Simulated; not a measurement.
# OH (SMILES [OH]) at UMP2/cc-pVDZ

Aim: the vertical electron affinity of OH at UMP2/cc-pVDZ, from 2 runs. 

The results are computed with an electronic-structure code.

60 further runs of the same task are left out: 60 set aside as unsound or not needed.

**Experimental background.**

The best established values for the free radical concern the A ²Σ⁺–X ²Π transition. Comb-referenced laser-induced fluorescence on a cold molecular beam puts the v = 0 origin of A at 971954529.2 MHz for ¹⁶OH and at 973940524.8 MHz for ¹⁶OD, the latter with errors of 0.021 and 0.062 MHz [1]. These are origins of an effective Hamiltonian written in N². The stretch is softer in A than in X, so zero-point energy lowers the origin by roughly 280 cm⁻¹ in OH and 200 cm⁻¹ in OD relative to the difference between the potential minima.

For OD, a fit to earlier term values gives 32528.873 cm⁻¹, counted from the lowest X level [2]. This is about 42 cm⁻¹ above the beam value because the zero of energy differs.

The rotational constants of A (v = 0) are 508601.5809 ± 0.0053 MHz for OH and 271124.841 ± 0.013 MHz for OD [1]. For X (v = 0), a global fit from earlier work gives 555661.4693 and 296158.6891 MHz [1], while another set based on earlier data has 18.5504 and 9.8831 cm⁻¹ [2]. The two OH values differ by about 0.016 cm⁻¹, probably through the form of the Hamiltonian. The spin-orbit constant of X in OH, also from earlier data, is −139.0746 cm⁻¹ [2].

Hyperfine constants of A (v = 0) come from fits that join the beam lines to earlier splittings. For the proton, b_F is 772.077 ± 0.026 MHz and c is 161.732 ± 0.068 MHz; for the deuteron they are 118.468 ± 0.020 and 24.863 ± 0.056 MHz, with eQq₀ = 0.277 ± 0.026 MHz [1]. The ratios of H to D, near 6.5, are those expected from the nuclear moments.

The D ²Σ⁻ state was measured by vacuum-ultraviolet Fourier-transform absorption in discharges through water vapour and helium. Counted from the lowest X level, its v = 0 and v = 1 origins are 81798.3457 ± 0.0084 and 84361.745 ± 0.033 cm⁻¹ in OH, and 81904.8700 ± 0.0092 and 83813.5024 ± 0.0059 cm⁻¹ in OD [2]. The vibrational intervals are thus 2563.40 and 1908.63 cm⁻¹. In OD, B is 8.22893 ± 0.00045 cm⁻¹ for v = 0 and 8.0568 ± 0.0059 cm⁻¹ for v = 1 [2].

Matrix values are less direct. The OH stretch lies at 3548.5 cm⁻¹ in irradiated, carbon-doped solid argon at 10 K [4]. A harmonic frequency for the free radical should be roughly 190 cm⁻¹ higher, mostly through anharmonicity, with some 20 cm⁻¹ due to the matrix. In solid neon at 7 K, OH from photolysed trace water shows sharp lines at 308 and 283 nm [3], which match the 0–0 and 1–0 bands of A–X.

The most doubtful value for structural comparison is B = 15.201 ± 0.014 cm⁻¹ for D (v = 0) in OH, a locally perturbed level fitted with higher-order terms [2]. It is about two per cent below what mass scaling from OD gives.

Sources

[1] "Precision spectra of $A\, ^2\Sigma^+,v'=0 \leftarrow X\, ^2\Pi_{3/2},v''=0,J''=3/2$ transitions in $^{16}$OH and $^{16}$OD" (2018, arXiv:1805.10194)
[2] "High-resolution one-photon absorption spectroscopy of the $D\,{}^2\Sigma^- \leftarrow X\,{}^2\Pi$ system of radical OH and OD" (2017, arXiv:1709.02509)
[3] "Can neutral and ionized PAHs be carriers of the UV extinction bump and the diffuse interstellar bands?" (2011, arXiv:1108.2972)
[4] "Laboratory experiments on the low temperature formation of carbonaceous grains in the ISM" (2017, arXiv:1710.08445)

This is context; the session makes no direct comparison.

### Step 1. The structure to begin with

OH: 2 atoms, total charge 0, spin state doublet. As SMILES, `[OH]`. The coordinates come from a PBE0-D4/def2-TZVP relaxation.

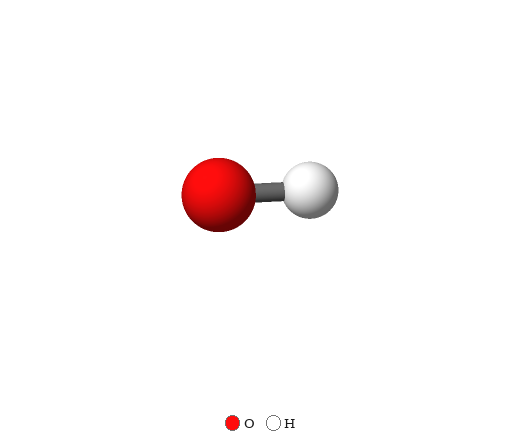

The structure, seen from a chosen angle (oxygen red, hydrogen white).

### Step 2. The energy at UMP2/cc-pVDZ

molecule.yaml reads:

```yaml
basis:
  gaussian:
    orbitals: cc-pVDZ
crystal:
  periodic: [false, false, false]
  atoms:
    - {symbol: O, position_ang: [0.415880, -0.133150, 0.214550]}
    - {symbol: H, position_ang: [-0.415880, 0.133150, -0.214550]}
magnetization:
  spin_polarized: true
  initial_magnetization: 1
correlation:
  method: mp2
  frozen_orbitals: {H: 0, O: 1}
accuracy: high
```

Launch:

```sh
dft run molecule.yaml --threads 1 --pin off --max-ram 3480MiB --events-out events.jsonl --progress --plain --runs-dir runs
```

The program printed:

```text
Warning: RAYON_NUM_THREADS=1 ignored (pool sized by the plan → 1); use --threads N
Functional definition: HF
  name "HF"
  exchange = exact_x
  correlation = 0
305 factors; integrals over basis functions are off by at most 2.2e-9 eV
mean field evaluation 1: about -2051.1238 eV, gradient 1.1e1 eV
mean field evaluation 2: about -2051.1240 eV, gradient 1.1e1 eV
mean field evaluation 4: about -2051.5639 eV, gradient 9.6e-1 eV
mean field evaluation 8: about -2051.5686 eV, gradient 3.0e-4 eV
mean field evaluation 16: about -2051.5686 eV, gradient 7.2e-3 eV
mean field -2051.56862661 eV, -75.3937564248 hartree, gradient 1.2e-8 eV, S^2 0.754643; 2 other end points of the search recorded, 0 dependent functions left out
1 core orbitals not correlated: weight in the atoms' cores, before any rotation towards them, 1.000 or more for the frozen orbitals, at most 0.000 for the correlated occupied ones
reference -2051.56862661 eV, -75.3937564248 hartree; 4, 3 occupied and 14, 15 virtual orbitals, 305 factors
second order -4.05689853 eV of doubles, -0.00000000 eV of singles
Total energy: -2055.62552514 eV, -75.5428446960 hartree
```

Wall time 0.1 s (1 thread of Arm Neoverse V1, shared host).

### Step 3. The singlet anion, same level

input.yaml reads:

```yaml
crystal:
  periodic: [false, false, false]
  atoms:
    - {symbol: O, position_ang: [0.415880, -0.133150, 0.214550]}
    - {symbol: H, position_ang: [-0.415880, 0.133150, -0.214550]}
basis:
  gaussian:
    orbitals: cc-pVDZ
total_charge: -1
accuracy: high
correlation:
  method: mp2
  frozen_orbitals: {H: 0, O: 1}
magnetization:
  spin_polarized: false
  initial_magnetization: 0
```

Launch:

```sh
dft run input.yaml --threads 1 --pin off --max-ram 3480MiB --events-out events.jsonl --progress --plain --runs-dir runs
```

The program printed:

```text
Warning: RAYON_NUM_THREADS=1 ignored (pool sized by the plan → 1); use --threads N
[... 4 set-up lines as earlier in the session ...]
305 factors; integrals over basis functions are off by at most 2.2e-9 eV
mean field evaluation 1: about -2049.4478 eV, gradient 1.3e1 eV
mean field evaluation 2: about -2049.4478 eV, gradient 1.3e1 eV
mean field evaluation 4: about -2049.8496 eV, gradient 1.4e0 eV
mean field evaluation 8: about -2049.8548 eV, gradient 5.3e-5 eV
mean field -2049.85476452 eV, -75.3307731546 hartree, gradient 1.5e-8 eV, S^2 0.000000; 0 other end points of the search recorded, 0 dependent functions left out
1 core orbitals not correlated: weight in the atoms' cores, before any rotation towards them, 1.000 or more for the frozen orbitals, at most 0.000 for the correlated occupied ones
reference -2049.85476452 eV, -75.3307731546 hartree; 4, 4 occupied and 14, 14 virtual orbitals, 305 factors
second order -5.30177201 eV of doubles, -0.00000000 eV of singles
Total energy: -2055.15653653 eV, -75.5256096823 hartree
```

Wall time 0.08 s (1 thread of Arm Neoverse V1, shared host).

### Step 4. Summary of results

At UMP2/cc-pVDZ, 1 core orbital frozen:

```
                                                 quantity         value
                                 doublet OH: total energy  -75.54284 Eh
   doublet OH: correlation energy (1 core orbital frozen)    -149.1 mEh
            doublet OH: ⟨S²⟩ of the reference determinant         0.755
                              singlet anion: total energy  -75.52561 Eh
singlet anion: correlation energy (1 core orbital frozen)    -194.8 mEh
        vertical electron affinity (to the singlet anion)     -0.469 eV
```

**Reading.** The anion lies 0.47 eV (45.3 kJ/mol) above the neutral: the electron isn't bound at this level, and such a value depends on the basis. Without diffuse functions anions come out too high.
